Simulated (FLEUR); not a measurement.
## Energy of Pb along an even scaling of the cell

System: Pb (Fm-3m, 1 atom in the cell).
Method: Kohn-Sham DFT of a periodic cell, AM05, all-electron, no spin polarisation (FLEUR MaX-R8.1 (later development tree)).

The 5 runs differ only in the geometry, by an even scaling of the cell at fixed fractional positions. The structure derives from an entry of the Crystallography Open Database.

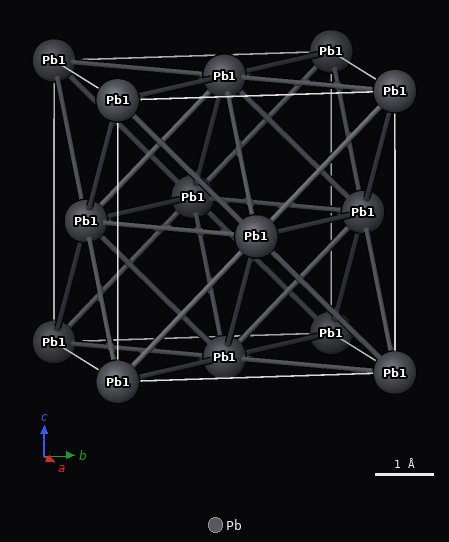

Figure 1. The structure of run 3 (ball-and-stick view of the cell 4 times as large as that of the calculation, set on its symmetry axes, seen slightly off an axis; atoms are numbered from 1 in the order of the input).

**Input of run 3**
```
<?xml version="1.0" encoding="UTF-8" standalone="no"?>
<fleurInput fleurInputVersion="0.39">
   <comment>
      Pb                                                                                                  
   </comment>
   <calculationSetup>
      <cutoffs Kmax="4.1" Gmax="12.7" GmaxXC="12.7" numbands="0"/>
      <scfLoop itmax="60" minDistance="0.00001" maxIterBroyd="15" imix="Anderson" alpha="0.05" precondParam="0.0" spinf="2.0" sdNocoIR="T"/>
      <coreElectrons ctail="T" frcor="F" kcrel="0" coretail_lmax="0"/>
      <xcFunctional name="LibXC" relativisticCorrections="F">
         <LibXCName exchange="gga_x_am05" correlation="gga_c_am05"/>
      </xcFunctional>
      <magnetism jspins="1"/>
      <soc l_soc="F" theta="0.0" phi="0.0" spav="F"/>
      <expertModes spex="0" secvar="F"/>
      <geometryOptimization l_f="F" forcealpha="1.0" forcemix="BFGS" epsdisp="0.00001" epsforce="0.00001"/>
      <ldaU l_linMix="F" mixParam="0.05" spinf="1.0"/>
   </calculationSetup>
   <cell>
      <bzIntegration valenceElectrons="20.0" mode="hist" fermiSmearingEnergy="0.00183747">
         <kPointListSelection listName="default-1"/>
         <!-- k-points included here -->
         <xi:include xmlns:xi="http://www.w3.org/2001/XInclude" href="kpts.xml"> </xi:include>
      </bzIntegration>
      <!-- symmetry operations included here -->
      <xi:include xmlns:xi="http://www.w3.org/2001/XInclude" href="sym.xml"> </xi:include>
      <bulkLattice scale="1.0">
         <bravaisMatrix>
            <row-1>    0.0000000000000000     4.6771099529074922     4.6771099529074922</row-1>
            <row-2>    4.6771099529074922     0.0000000000000000     4.6771099529074922</row-2>
            <row-3>    4.6771099529074922     4.6771099529074922     0.0000000000000000</row-3>
         </bravaisMatrix>
      </bulkLattice>
   </cell>
   <atomSpecies>
      <species name="Lead (Pb)" element="Pb" atomicNumber="82">
         <mtSphere radius="2.66" gridPoints="879" logIncrement="0.015"/>
         <atomicCutoffs lmax="11" lnonsphr="8"/>
         <electronConfig flipSpins="F">
            <coreConfig>(1s1/2) (2s1/2) (2p1/2) (2p3/2) (3s1/2) (3p1/2) (3p3/2) (4s1/2) (3d3/2) (3d5/2) (4p1/2) (4p3/2) (4d3/2) (4d5/2) (4f5/2) (4f7/2) (5s1/2)</coreConfig>
            <valenceConfig>(5p1/2) (5p3/2) (6s1/2) (5d3/2) (5d5/2) (6p1/2) (6p3/2)</valenceConfig>
            <stateOccupation state="(6p1/2)" spinUp="0.333333" spinDown="0.333333"/>
            <stateOccupation state="(6p3/2)" spinUp="0.666667" spinDown="0.666667"/>
         </electronConfig>
         <energyParameters s="6" p="6" d="5" f="5"/>
         <lo type="SCLO" l="1" n="5" eDeriv="0"/>
         <lo type="SCLO" l="1" n="5" eDeriv="1"/>
         <lo type="SCLO" l="0" n="6" eDeriv="2"/>
         <lo type="SCLO" l="2" n="5" eDeriv="2"/>
         <lo type="SCLO" l="3" n="5" eDeriv="2"/>
      </species>
   </atomSpecies>
   <atomGroups>
      <atomGroup species="Lead (Pb)">
         <relPos label="                   1">.0000000000 .0000000000 .0000000000</relPos>
         <force calculate="T" relaxXYZ="TTT"/>
      </atomGroup>
   </atomGroups>
   <output dos="F" band="F" slice="F">
      <checks vchk="F" cdinf="F"/>
      <bandDOS minEnergy="-.5*Htr" maxEnergy="0.5*Htr" sigma="0.015" storeEVData="T"/>
      <vacuumDOS vacdos="F" integ="F" star="F" nstars="0" locx1="0.0" locy1="0.0" locx2="0.0" locy2="0.0" nstm="0" tworkf="0.0"/>
      <unfoldingBand unfoldBand="F" supercellX="1" supercellY="1" supercellZ="1"/>
      <plotting iplot="0" polar="F">
         <plot TwoD="T" vec1="  1.0  0.0  0.0" vec2="  0.0  1.0  0.0" vec3="  0.0  0.0  1.0" zero="  0.0  0.0  0.0" file="plot"/>
      </plotting>
      <chargeDensitySlicing numkpt="0" minEigenval="0.0" maxEigenval="0.0" nnne="0" pallst="F"/>
      <specialOutput eonly="F"/>
      <moessbauerParams electricFieldGradient="T" isomerShift="T" coreHyperfine="T" valenceHyperfine="T"/>
      <magneticCircularDichroism mcd="F" energyLo="-10.0" energyUp="0.0"/>
   </output>
  <!-- We include the file relax.xml here to enable relaxations (see documentation) -->
  <xi:include xmlns:xi="http://www.w3.org/2001/XInclude" href="relax.xml"> <xi:fallback/> </xi:include>
</fleurInput>
```

Run 4 has the same physical settings and fractional positions; its lattice vectors (Å) are:
```
   0.000000    2.507590    2.507590
   2.507590    0.000000    2.507590
   2.507590    2.507590    0.000000
```

**Results, with one run withheld**

| run | volume per atom (Å³) | free energy per atom, from the lowest run given (meV) |
| --- | --- | --- |
| 1 | 28.503 | 14.97 |
| 2 | 29.110 | 5.85 |
| 3 | 30.323 | 0.00 |
| 4 | 31.535 | ? |
| 5 | 32.142 | 15.40 |

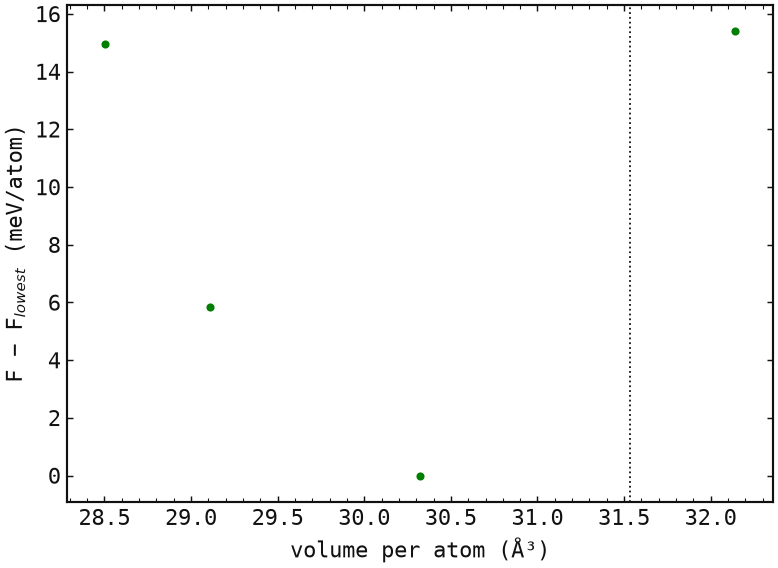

Figure 2. Free energy per atom of the runs given; the dotted line marks run 4.

What should run 4 give?

A quadratic polynomial in V^(−2/3) (the Birch–Murnaghan form), fitted to the 4 runs given, misses them by at most 0.09 meV per atom. With x = V^(−2/3) − 0.10365 Å⁻², it reads F = 0.18537 + 1026.3 x + 8.9763e+05 x² (meV per atom). At run 4 it gives 7.40 meV per atom, and the run itself gives 7.79. The fit has its minimum at 30.217 Å³ per atom, where V d²F/dV² gives 45 GPa: the bulk modulus at this level, since symmetry fixes the shape and the positions.

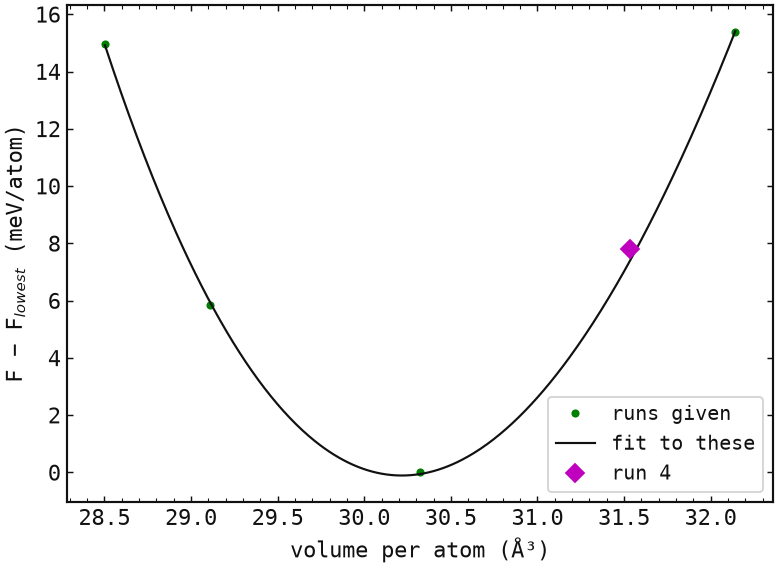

Figure 3. The fit and the withheld run.

**Output (run 4)**
```
Welcome to FLEUR        (www.flapw.de)
      MaX-Release 8.1          (www.max-centre.eu)
 func_ids         135         120         135         120
The functional 'Armiento & Mattsson 05' is an exchange functional, it belongs to the 'GGA' family and is defined in the reference(s):
[1] R. Armiento and A. E. Mattsson.,  Phys. Rev. B 72, 085108 (2005)
[2] A. E. Mattsson, R. Armiento, J. Paier, G. Kresse, J. M. Wills, and T. R. Mattsson.,  J. Chem. Phys. 128, 084714 (2008)
The functional 'Armiento & Mattsson 05' is a correlation functional, it belongs to the 'GGA' family and is defined in the reference(s):
[1] R. Armiento and A. E. Mattsson.,  Phys. Rev. B 72, 085108 (2005)
[2] A. E. Mattsson, R. Armiento, J. Paier, G. Kresse, J. M. Wills, and T. R. Mattsson.,  J. Chem. Phys. 128, 084714 (2008)
 Using same functional for VXC and EXC

 ========== k-point set info ==========
 Selected k-point list: default-1
 k-point list type: mesh
 9 x 9 x 9
 Number of k points: 35

 ------------Calculation Setup---------------------------
 Number of MPI-tasks      :            1
 Number of PE/node        :            1
 Number of OMP-threads    :            1
 Most efficient MPI parallelization for:
           1           5           7          35
 Additional eigenvalue parallelization possible
 Number of basis functions:          297
 Approximate size of matrices (H+S) per k-point:         0.001 GB
 --------------------------------------------------------

 Iteration:     1   Distance:      10.94170407 me/bohr^3

 Iteration:     2   Distance:      10.31772256 me/bohr^3

 Iteration:     3   Distance:       3.32721154 me/bohr^3

 Iteration:     4   Distance:       0.29202979 me/bohr^3

 Iteration:     5   Distance:       0.26312634 me/bohr^3

 Iteration:     6   Distance:       0.06381015 me/bohr^3

 Iteration:     7   Distance:       0.04792690 me/bohr^3

 Iteration:     8   Distance:       0.00313848 me/bohr^3

 Iteration:     9   Distance:       0.00047478 me/bohr^3

 Iteration:    10   Distance:       0.00035551 me/bohr^3

 Iteration:    11   Distance:       0.00001243 me/bohr^3

 Iteration:    12   Distance:       0.00000693 me/bohr^3

 ********************************************************************
 Run finished successfully
 Stop message:
   all done
 ********************************************************************
```

Notes: Spin–orbit coupling is left out, which matters for Pb.

Wall times: AM05 equation of state (4 runs), 11 to 14 s each; AM05 band structure, 15 s. They ran on one thread of Arm Neoverse V1. Launch command of the longest: `inpgen -f crystal.txt -profile fastHighL; fleur_MPI; fleur_MPI (bands)`. This isn't a like-for-like benchmark. The hosts were shared, so the times are rough.
